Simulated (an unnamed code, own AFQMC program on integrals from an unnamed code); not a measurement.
**CH₂Ge (triplet): quantum Monte Carlo beside coupled cluster, cc-pVTZ**

How near does AFQMC come to the top of the ladder for CH₂Ge (triplet)?

Computed with the unnamed code, Gaussian basis, and an in-house AFQMC program on its integrals; all values are calculated. Level: cc-pVTZ, frozen cores.

The runs, in order: PBE (unrestricted); CCSD(T) on ROHF; r2SCAN (unrestricted); PBE0 (unrestricted); B3LYP (unrestricted); wB97M-V (unrestricted); CCSDT(Q) on ROHF; B2PLYP (unrestricted); Phaseless AFQMC, CISD trial on ROHF; CCSD(T) on UHF; CCSDT(Q) on UHF; CCSD(T) on UHF; CCSD(T) on UHF; Phaseless AFQMC, CISD trial on UHF.

2 further runs of the same task are left out: 2 that didn't finish.

## Step 1: What is computed

The geometry is a PBE0/def2-TZVP stationary point (not a proven minimum) of the parent state, kept for this charge and spin. No spin-orbit coupling is included. The filled d shell of Ge may be among the frozen orbitals whatever the setting's name suggests; the logs give the count.

4 atoms, charge 0, spin multiplicity 3.

Atoms are counted from 1 here; the program's logs count them from 0.

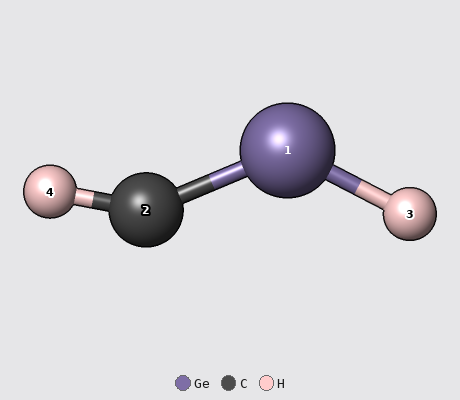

The structure; germanium purple, carbon dark grey, hydrogen pink; atoms are numbered from 1 in the order of the file.

Geometry (Å):

| atom | x (Å) | y (Å) | z (Å) |
| --- | --- | --- | --- |
| Ge1 | 0.0000 | -0.0424 | 0.2511 |
| C2 | 0.0000 | 0.1965 | -1.4326 |
| H3 | 0.0000 | 0.9843 | 1.3795 |
| H4 | 0.0000 | -0.2702 | -2.4076 |

## Step 2: PBE (unrestricted)

Input file in.yaml:

```yaml
crystal:
  periodic: [false, false, false]
  atoms:
    - {symbol: Ge, position_ang: [0.000000, -0.042396, 0.251137]}
    - {symbol: C, position_ang: [0.000000, 0.196479, -1.432580]}
    - {symbol: H, position_ang: [0.000000, 0.984283, 1.379496]}
    - {symbol: H, position_ang: [0.000000, -0.270164, -2.407607]}
basis:
  gaussian: {orbitals: cc-pVTZ}
magnetization: {spin_polarized: true, initial_magnetization: 2}
hamiltonian: {xc: {name: PBE}}
output: {orbitals: {seedname: orbitals}}
```

Launch:

```
$ dft run in.yaml --threads 1 --pin off --events-out ev --progress --plain --max-ram 5632MiB --backend cpu
```

Output:

```text
Functional definition: PBE
  name "PBE"
  cite "Perdew, Burke & Ernzerhof, Phys. Rev. Lett. 77, 3865 (1996) doi:10.1103/PhysRevLett.77.3865"
  parent pbe
  parameter kappa = 0.804
  parameter beta = 0.06672455060314922
  exchange = pbe_x(kappa = kappa, mu = beta*pi^2/3)
  correlation = pbe_c(beta = beta)
641 factors; their error is unknown
mean field evaluation 1: about -57564.8815 eV, gradient 4.2e1 eV
mean field evaluation 2: about -57509.9595 eV, gradient 8.2e1 eV
mean field evaluation 4: about -57572.4563 eV, gradient 1.2e1 eV
mean field evaluation 8: about -57573.5941 eV, gradient 1.1e-1 eV
mean field evaluation 16: about -57573.5942 eV, gradient 2.9e-5 eV
mean field evaluation 32: about -57573.5994 eV, gradient 1.4e-5 eV
mean field evaluation 64: about -57573.1309 eV, gradient 5.3e0 eV
mean field -57573.59941979 eV, -2115.7907538899 hartree, gradient 5.8e-6 eV, S^2 2.009546; 8 other end points of the search recorded, 0 dependent functions left out
reference -57573.59945062 eV, -2115.7907550230 hartree; 21, 19 occupied and 80, 82 virtual orbitals, 641 factors
Total energy: -57573.59945062 eV, -2115.7907550230 hartree
```

It took 8 s on 1 thread of AMD EPYC 7R13 (Zen 3), shared host; peak memory 1.7 GiB.

From the report: ⟨S²⟩ of the determinant 2.010 (pure triplet: 2.00).

## Step 3: CCSD(T) on ROHF

in.yaml: that of step 2 with these lines changed.

```diff
@@ -9,4 +9,3 @@
   gaussian: {orbitals: cc-pVTZ}
-magnetization: {spin_polarized: true, initial_magnetization: 2}
-hamiltonian: {xc: {name: PBE}}
-output: {orbitals: {seedname: orbitals}}
+magnetization: {spin_polarized: false, initial_magnetization: 2}
+correlation: {method: ccsd_t, electrons: outside_noble_gas, hamiltonian_folder: ham}
```

Launch:

```
$ dft run in.yaml --threads 1 --pin off --events-out ev --progress --plain --max-ram 16896MiB --backend cuda --devices 0, --max-vram 18GiB
```

Output, cut to the lines that bear on the results:

```text
Functional definition: HF
  name "HF"
  cite "Fock, Z. Phys. 61, 126 (1930) doi:10.1007/BF01340294"
  parent pbe
[...]
611 factors; integrals over basis functions are off by at most 1.3e-3 eV
[...]
mean field -57532.09960748 eV, -2114.2656639173 hartree, gradient 2.1e-6 eV, S^2 2.000000; 11 other end points of the search recorded, 0 dependent functions left out
[...]
determinant -57532.09960748 eV, -2114.2656639173 hartree, with singles and doubles -57539.21240560 eV, -2114.5270544269 hartree
determinant -57532.07563458 eV, -2114.2647829293 hartree, with singles and doubles -57539.19129230 eV, -2114.5262785273 hartree
determinant -57532.06885265 eV, -2114.2645336980 hartree, with singles and doubles -57539.15272096 eV, -2114.5248610568 hartree
determinant -57532.01113406 eV, -2114.2624125788 hartree, with singles and doubles -57539.23172222 eV, -2114.5277642995 hartree
[...]
determinant -57532.07563458 eV, -2114.2647829293 hartree, with singles and doubles -57539.10574794 eV, -2114.5231348302 hartree
determinant -57532.06885265 eV, -2114.2645336980 hartree, with singles and doubles -57539.05083912 eV, -2114.5211169682 hartree
determinant -57532.01113406 eV, -2114.2624125788 hartree, with singles and doubles -57539.11957981 eV, -2114.5236431419 hartree
15 core orbitals not correlated: weight in the atoms' cores, before any rotation towards them, 0.998 or more for the frozen orbitals, at most 0.002 for the correlated occupied ones
reference -57532.07563458 eV, -2114.2647829293 hartree; 6, 4 occupied and 80, 82 virtual orbitals, 611 factors
second order -6.14717048 eV of doubles, -0.10654217 eV of singles
cycle   1  -7.03011329 eV  change    7.1e-8 eV  update   4.9e-6
[...]
cycle   3  -7.03011150 eV  change    6.4e-7 eV  update   2.9e-6
perturbative correction -0.33383842 eV, -0.0122683358 hartree
Total energy: -57539.43958450 eV, -2114.5354030975 hartree
```

It took 20 s on 1 × NVIDIA H100 80GB HBM3 with 1 thread of AMD EPYC 7R13 (Zen 3), shared host; peak host memory 1.7 GiB.

From the report: correlation -7.3639 eV; T1 0.089; largest double amplitude 0.12.

This run also writes the integrals to the folder ham.

## Step 4: r2SCAN (unrestricted)

in.yaml: that of step 3 with these lines changed.

```diff
@@ -9,3 +9,3 @@
   gaussian: {orbitals: cc-pVTZ}
-magnetization: {spin_polarized: false, initial_magnetization: 2}
-correlation: {method: ccsd_t, electrons: outside_noble_gas, hamiltonian_folder: ham}
+magnetization: {spin_polarized: true, initial_magnetization: 2}
+hamiltonian: {xc: {name: r2SCAN}}
```

Launch:

```
$ dft run in.yaml --threads 1 --pin off --events-out ev --progress --plain --max-ram 5632MiB --backend cpu
```

Output, cut to the lines that bear on the results:

```text
Functional definition: r2SCAN
  name "r2SCAN"
  cite "Furness, Kaplan, Ning, Perdew & Sun, J. Phys. Chem. Lett. 11, 8208 (2020) doi:10.1021/acs.jpclett.0c02405"
  cite "Furness, Kaplan, Ning, Perdew & Sun, J. Phys. Chem. Lett. 11, 9248 (2020) doi:10.1021/acs.jpclett.0c03077"
  parent r2scan
[...]
641 factors; their error is unknown
[...]
mean field -57582.82309518 eV, -2116.1297177084 hartree, gradient 1.6e-5 eV, S^2 2.029424; 7 other end points of the search recorded, 0 dependent functions left out
reference -57582.82310686 eV, -2116.1297181377 hartree; 21, 19 occupied and 80, 82 virtual orbitals, 641 factors
Total energy: -57582.82310686 eV, -2116.1297181377 hartree
```

It took 18 s on 1 thread of AMD EPYC 7R13 (Zen 3), shared host; peak memory 1.7 GiB.

From the report: ⟨S²⟩ of the determinant 2.029 (pure triplet: 2.00).

## Step 5: PBE0 (unrestricted)

in.yaml: that of step 4 with these lines changed.

```diff
@@ -10,2 +10,3 @@
 magnetization: {spin_polarized: true, initial_magnetization: 2}
-hamiltonian: {xc: {name: r2SCAN}}
+hamiltonian: {xc: {name: PBE0}}
+output: {orbitals: {seedname: orbitals}}
```

Launched as before.

Output:

```text
Functional definition: PBE0
  name "PBE0"
  cite "Adamo & Barone, J. Chem. Phys. 110, 6158 (1999) doi:10.1063/1.478522"
  cite "Perdew, Burke & Ernzerhof, Phys. Rev. Lett. 77, 3865 (1996) doi:10.1103/PhysRevLett.77.3865"
  parent pbe
  parameter a = 0.25
  parameter kappa = 0.804
  parameter beta = 0.06672455060314922
  exchange = (1 - a)*pbe_x(kappa = kappa, mu = beta*pi^2/3) + a*exact_x
  correlation = pbe_c(beta = beta)
707 factors; their error is unknown
mean field evaluation 1: about -57569.7882 eV, gradient 3.1e1 eV
mean field evaluation 2: about -57556.0329 eV, gradient 5.2e1 eV
mean field evaluation 4: about -57574.8910 eV, gradient 1.9e0 eV
mean field evaluation 8: about -57574.9354 eV, gradient 1.5e-1 eV
mean field evaluation 16: about -57575.1421 eV, gradient 8.9e-5 eV
mean field evaluation 32: about -57575.1523 eV, gradient 7.9e-6 eV
mean field -57575.15227403 eV, -2115.8478202306 hartree, gradient 7.9e-6 eV, S^2 2.023337; 4 other end points of the search recorded, 0 dependent functions left out
reference -57575.15229720 eV, -2115.8478210823 hartree; 21, 19 occupied and 80, 82 virtual orbitals, 707 factors
Total energy: -57575.15229720 eV, -2115.8478210823 hartree
```

It took 9 s on 1 thread of AMD EPYC 7R13 (Zen 3), shared host; peak memory 1.7 GiB.

From the report: ⟨S²⟩ of the determinant 2.023 (pure triplet: 2.00).

## Step 6: B3LYP (unrestricted)

in.yaml: that of step 5 with these lines changed.

```diff
@@ -10,3 +10,2 @@
 magnetization: {spin_polarized: true, initial_magnetization: 2}
-hamiltonian: {xc: {name: PBE0}}
-output: {orbitals: {seedname: orbitals}}
+hamiltonian: {xc: {name: B3LYP}}
```

Launched as before.

Output, cut to the lines that bear on the results:

```text
Functional definition: B3LYP
  name "B3LYP"
  cite "Stephens, Devlin, Chabalowski & Frisch, J. Phys. Chem. 98, 11623 (1994) doi:10.1021/j100096a001"
  cite "Becke, Phys. Rev. A 38, 3098 (1988) doi:10.1103/PhysRevA.38.3098"
  cite "Lee, Yang & Parr, Phys. Rev. B 37, 785 (1988) doi:10.1103/PhysRevB.37.785"
  cite "Vosko, Wilk & Nusair, Can. J. Phys. 58, 1200 (1980) doi:10.1139/p80-159"
[...]
698 factors; their error is unknown
[...]
mean field -57585.05976023 eV, -2116.2119136332 hartree, gradient 9.0e-6 eV, S^2 2.010585; 1 other end points of the search recorded, 0 dependent functions left out
reference -57585.05995521 eV, -2116.2119207983 hartree; 21, 19 occupied and 80, 82 virtual orbitals, 698 factors
Total energy: -57585.05995521 eV, -2116.2119207983 hartree
```

Run time: 5.5 s. Hardware: 1 thread of AMD EPYC 7R13 (Zen 3), shared host; peak memory 1.7 GiB.

From the report: ⟨S²⟩ of the determinant 2.011 (pure triplet: 2.00).

## Step 7: wB97M-V (unrestricted)

in.yaml: that of step 6 with these lines changed.

```diff
@@ -10,2 +10,3 @@
 magnetization: {spin_polarized: true, initial_magnetization: 2}
-hamiltonian: {xc: {name: B3LYP}}
+hamiltonian: {xc: {name: wB97M-V}}
+output: {orbitals: {seedname: orbitals}}
```

Launched as before.

Output, cut to the lines that bear on the results:

```text
Functional definition: wB97M-V
  name "wB97M-V"
  cite "Mardirossian & Head-Gordon, J. Chem. Phys. 144, 214110 (2016) doi:10.1063/1.4952647"
  cite "Becke, J. Chem. Phys. 107, 8554 (1997) doi:10.1063/1.475007"
  cite "Vydrov & Van Voorhis, J. Chem. Phys. 133, 244103 (2010) doi:10.1063/1.3521275"
  # Of w^i u^j: cxij and so on, Table III.
[...]
  gx(w, u) = 1 - cx + cx01*u + cx10*w
  gss(w, u) = css00 + css04*u^4 + css10*w + css20*w^2 + css43*w^4*u^3
  gos(w, u) = cos00 + cos10*w + (cos20 + cos21*u)*w^2 + (cos60 + cos61*u)*w^6
[...]
      + integral(e_c_pw_mod_opposite_spin*gos(b97_w_opposite, b97_u_opposite)) + vv10(b, c)
691 factors; their error is unknown
152 factors; integrals over basis functions are off by at most 2.5e-5 eV
[...]
mean field -57579.87868579 eV, -2116.0215126592 hartree, gradient 8.0e-6 eV, S^2 2.011695; 1 other end points of the search recorded, 0 dependent functions left out
reference -57579.87872201 eV, -2116.0215139902 hartree; 21, 19 occupied and 80, 82 virtual orbitals, 691 factors
Total energy: -57579.87872201 eV, -2116.0215139902 hartree
```

Run time: 19 s. Hardware: 1 thread of AMD EPYC 7R13 (Zen 3), shared host; peak memory 1.7 GiB.

From the report: ⟨S²⟩ of the determinant 2.012 (pure triplet: 2.00).

## Step 8: CCSDT(Q) on ROHF

in.yaml: that of step 7 with these lines changed.

```diff
@@ -9,4 +9,3 @@
   gaussian: {orbitals: cc-pVTZ}
-magnetization: {spin_polarized: true, initial_magnetization: 2}
-hamiltonian: {xc: {name: wB97M-V}}
-output: {orbitals: {seedname: orbitals}}
+magnetization: {spin_polarized: false, initial_magnetization: 2}
+correlation: {method: ccsdt_q, electrons: outside_noble_gas}
```

Launch:

```
$ dft run in.yaml --threads 1 --pin off --events-out ev --progress --plain --max-ram 16896MiB --backend cuda --devices 0, --max-vram 18GiB
```

Output, cut to the lines that bear on the results:

```text
Functional definition: HF
  name "HF"
  cite "Fock, Z. Phys. 61, 126 (1930) doi:10.1007/BF01340294"
  parent pbe
[...]
1197 factors; integrals over basis functions are off by at most 1.8e-7 eV
[...]
mean field -57532.09966432 eV, -2114.2656660061 hartree, gradient 2.1e-6 eV, S^2 2.000000; 11 other end points of the search recorded, 0 dependent functions left out
[...]
determinant -57532.09966432 eV, -2114.2656660061 hartree, with singles and doubles -57539.21249418 eV, -2114.5270576822 hartree
determinant -57532.07569024 eV, -2114.2647849749 hartree, with singles and doubles -57539.19138021 eV, -2114.5262817581 hartree
determinant -57532.06890831 eV, -2114.2645357436 hartree, with singles and doubles -57539.15280813 eV, -2114.5248642602 hartree
determinant -57532.01119084 eV, -2114.2624146656 hartree, with singles and doubles -57539.23180852 eV, -2114.5277674709 hartree
[...]
determinant -57532.07569024 eV, -2114.2647849749 hartree, with singles and doubles -57539.10580304 eV, -2114.5231368551 hartree
determinant -57532.06890831 eV, -2114.2645357436 hartree, with singles and doubles -57539.05089520 eV, -2114.5211190289 hartree
determinant -57532.01119084 eV, -2114.2624146656 hartree, with singles and doubles -57539.11963540 eV, -2114.5236451848 hartree
[...]
15 core orbitals not correlated: weight in the atoms' cores, before any rotation towards them, 0.998 or more for the frozen orbitals, at most 0.002 for the correlated occupied ones
reference -57532.07569024 eV, -2114.2647849749 hartree; 6, 4 occupied and 80, 82 virtual orbitals, 1197 factors
second order -6.14720702 eV of doubles, -0.10654242 eV of singles
cycle   1  -6.68942265 eV  change   -4.3e-1 eV  update   8.8e-2
[...]
cycle  43  -7.39770457 eV  change   -3.2e-7 eV  update   9.2e-7
perturbative correction -0.02647172 eV, -0.0009728177 hartree
Total energy: -57539.49986653 eV, -2114.5376184212 hartree
```

Wall time 43 s (1 × NVIDIA H100 80GB HBM3 with 1 thread of AMD EPYC 7R13 (Zen 3), shared host); peak host memory 1.7 GiB.

From the report: correlation -7.4242 eV; T1 0.039; largest double amplitude 0.14.

## Step 9: B2PLYP (unrestricted)

in.yaml: that of step 8 with these lines changed.

```diff
@@ -9,3 +9,4 @@
   gaussian: {orbitals: cc-pVTZ}
-magnetization: {spin_polarized: false, initial_magnetization: 2}
-correlation: {method: ccsdt_q, electrons: outside_noble_gas}
+magnetization: {spin_polarized: true, initial_magnetization: 2}
+hamiltonian: {xc: {name: B2PLYP}}
+correlation: {electrons: outside_noble_gas}
```

Launch:

```
$ dft run in.yaml --threads 1 --pin off --events-out ev --progress --plain --max-ram 5632MiB --backend cpu
```

Output, cut to the lines that bear on the results:

```text
Functional definition: B2PLYP
  name "B2PLYP"
  cite "Grimme, J. Chem. Phys. 124, 034108 (2006) doi:10.1063/1.2148954"
  cite "Becke, Phys. Rev. A 38, 3098 (1988) doi:10.1103/PhysRevA.38.3098"
  cite "Lee, Yang & Parr, Phys. Rev. B 37, 785 (1988) doi:10.1103/PhysRevB.37.785"
[...]
611 factors; integrals over basis functions are off by at most 1.3e-3 eV
[...]
mean field -57569.35369152 eV, -2115.6347262539 hartree, gradient 2.6e-6 eV, S^2 2.051267; 6 other end points of the search recorded, 0 dependent functions left out
15 core orbitals not correlated: weight in the atoms' cores, before any rotation towards them, 0.998 or more for the frozen orbitals, at most 0.003 for the correlated occupied ones
reference -57569.35381485 eV, -2115.6347307864 hartree; 6, 4 occupied and 80, 82 virtual orbitals, 611 factors
second order -7.39786330 eV of doubles, -0.00000000 eV of singles
Total energy: -57571.35123795 eV, -2115.7081347311 hartree
```

Run time: 12 s. Hardware: 1 thread of AMD EPYC 7R13 (Zen 3), shared host; peak memory 1.7 GiB.

From the report: ⟨S²⟩ of the determinant 2.051 (pure triplet: 2.00).

## Step 10: Phaseless AFQMC, CISD trial on ROHF

It reads the integrals that the CCSD(T) run on this determinant wrote.

Launch:

```
$ afqmc ham --method phaseless --trial cisd --walkers 600 --populations 10 --least-time 60 --time-step 0.005 --steps-per-block 50 --equilibration-blocks 28 --max-blocks 4000 --target-error 0.00019 --factor-cut 1e-05 --start spin_pure --seed 1274 --release-times 0.24,0.51,0.99,1.62,2.4 --release-step 0.03 --release-every 3 --taylor-order 6
```

Output:

```text
orbitals 86  electrons 6 4  factors 567 of 611
reference energy -2114.26478293 Eh
CCSD correlation -0.25835154 Eh in 24 cycles, weight of the determinant in the CISD state 0.7598
energy of the start -2114.523126 Eh
 block  time / (1/Eh)  mean weight  energy / Eh
     1     0.250  1.0002  -2114.520478
     2     0.500  0.9997  -2114.523601
     3     0.750  0.9997  -2114.526530
     4     1.000  1.0003  -2114.527750
     5     1.250  0.9990  -2114.529915
     6     1.500  1.0000  -2114.530868
     7     1.750  0.9997  -2114.531593
     8     2.000  1.0001  -2114.532941
     9     2.250  1.0002  -2114.533687
    10     2.500  0.9999  -2114.533854
    14     3.500  0.9999  -2114.533062
    27     6.750  0.9996  -2114.538167
    40    10.000  1.0000  -2114.537259
    53    13.250  1.0001  -2114.532632
    66    16.500  1.0011  -2114.533064
    79    19.750  1.0002  -2114.538906
    92    23.000  0.9995  -2114.538005
   105    26.250  0.9996  -2114.536109
   118    29.500  1.0010  -2114.533302
   131    32.750  1.0008  -2114.532824
   144    36.000  1.0000  -2114.532262
   157    39.250  0.9997  -2114.532235
   170    42.500  1.0004  -2114.538190
   183    45.750  0.9997  -2114.535687
   196    49.000  1.0005  -2114.536920
   209    52.250  0.9996  -2114.535959
   222    55.500  1.0006  -2114.532933
   235    58.750  1.0004  -2114.535083
   248    62.000  1.0005  -2114.532588
   261    65.250  1.0000  -2114.537632
   274    68.500  0.9997  -2114.538003
   287    71.750  1.0008  -2114.538074
   300    75.000  0.9998  -2114.536860
   313    78.250  1.0006  -2114.535794
   326    81.500  0.9999  -2114.535841
   339    84.750  1.0002  -2114.536540
   352    88.000  1.0003  -2114.535729
   365    91.250  1.0000  -2114.533471
   378    94.500  1.0006  -2114.533896
   391    97.750  1.0006  -2114.533489
   404   101.000  1.0000  -2114.532419
   417   104.250  1.0006  -2114.541350
   430   107.500  1.0000  -2114.531259
   443   110.750  1.0003  -2114.533401
   456   114.000  1.0006  -2114.540379
   469   117.250  1.0003  -2114.530517
   482   120.500  1.0002  -2114.531479
   495   123.750  1.0009  -2114.533189
   508   127.000  1.0007  -2114.535323
   521   130.250  0.9993  -2114.534729
   534   133.500  0.9990  -2114.532746
   547   136.750  0.9997  -2114.538605
error from the spread of 10 populations
released: time / (1/Eh)  energy / Eh  error  mean overlap
  0.24  -2114.536064  0.000157  0.9976
  0.51  -2114.536249  0.000208  0.9954
  0.99  -2114.536834  0.000330  0.9873
  1.62  -2114.536662  0.000215  0.9864
  2.40  -2114.536596  0.000257  0.9745
energy -2114.535588 +/- 0.000197 Eh
```

Energy -57539.4446 ± 0.0054 eV. Caveats: constraint bias not in the error.

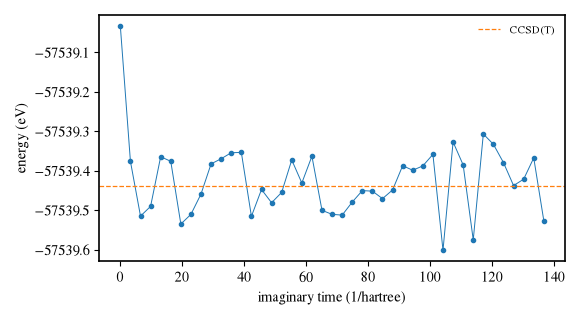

Block energies along the walk.

## Step 11: CCSD(T) on UHF

in.yaml: that of step 9 with these lines changed.

```diff
@@ -10,3 +10,2 @@
 magnetization: {spin_polarized: true, initial_magnetization: 2}
-hamiltonian: {xc: {name: B2PLYP}}
-correlation: {electrons: outside_noble_gas}
+correlation: {method: ccsd_t, electrons: outside_noble_gas, hamiltonian_folder: ham}
```

Launch:

```
$ dft run in.yaml --threads 1 --pin off --events-out ev --progress --plain --max-ram 16896MiB --backend cuda --devices 0, --max-vram 18GiB
```

Output, cut to the lines that bear on the results:

```text
Functional definition: HF
  name "HF"
  cite "Fock, Z. Phys. 61, 126 (1930) doi:10.1007/BF01340294"
  parent pbe
[...]
611 factors; integrals over basis functions are off by at most 1.3e-3 eV
[...]
mean field -57532.56489119 eV, -2114.2827627780 hartree, gradient 2.7e-6 eV, S^2 2.331377; 20 other end points of the search recorded, 0 dependent functions left out
determinant -57532.56489119 eV, -2114.2827627780 hartree, with singles and doubles -57539.18042489 eV, -2114.5258791575 hartree
determinant -57532.40415658 eV, -2114.2768558902 hartree, with singles and doubles -57539.21611457 eV, -2114.5271907288 hartree
determinant -57532.33438756 eV, -2114.2742919258 hartree, with singles and doubles -57539.10676008 eV, -2114.5231720258 hartree
determinant -57532.22443514 eV, -2114.2702512489 hartree, with singles and doubles -57539.12633510 eV, -2114.5238913942 hartree
[...]
determinant -57532.33438756 eV, -2114.2742919258 hartree, with singles and doubles -57539.04077882 eV, -2114.5207472591 hartree
determinant -57532.22443514 eV, -2114.2702512489 hartree, with singles and doubles -57539.04681900 eV, -2114.5209692315 hartree
determinant -57532.22358969 eV, -2114.2702201793 hartree, with singles and doubles -57539.07113050 eV, -2114.5218626628 hartree
determinant -57532.22158280 eV, -2114.2701464274 hartree, with singles and doubles -57539.05529458 eV, -2114.5212807035 hartree
15 core orbitals not correlated: weight in the atoms' cores, before any rotation towards them, 0.998 or more for the frozen orbitals, at most 0.002 for the correlated occupied ones
reference -57532.40415658 eV, -2114.2768558902 hartree; 6, 4 occupied and 80, 82 virtual orbitals, 611 factors
second order -5.72322459 eV of doubles, -0.00000000 eV of singles
cycle   1  -6.72301581 eV  change   -3.2e-8 eV  update   3.4e-6
perturbative correction -0.29265522 eV, -0.0107548809 hartree
Total energy: -57539.41982761 eV, -2114.5346770452 hartree
```

It took 11 s on 1 × NVIDIA H100 80GB HBM3 with 1 thread of AMD EPYC 7R13 (Zen 3), shared host; peak host memory 1.7 GiB.

From the report: ⟨S²⟩ of the determinant 2.052 (pure triplet: 2.00); correlation -7.0157 eV; T1 0.044; largest double amplitude 0.09.

This run also writes the integrals to the folder ham.

(Part 1 of 2 ends here.)
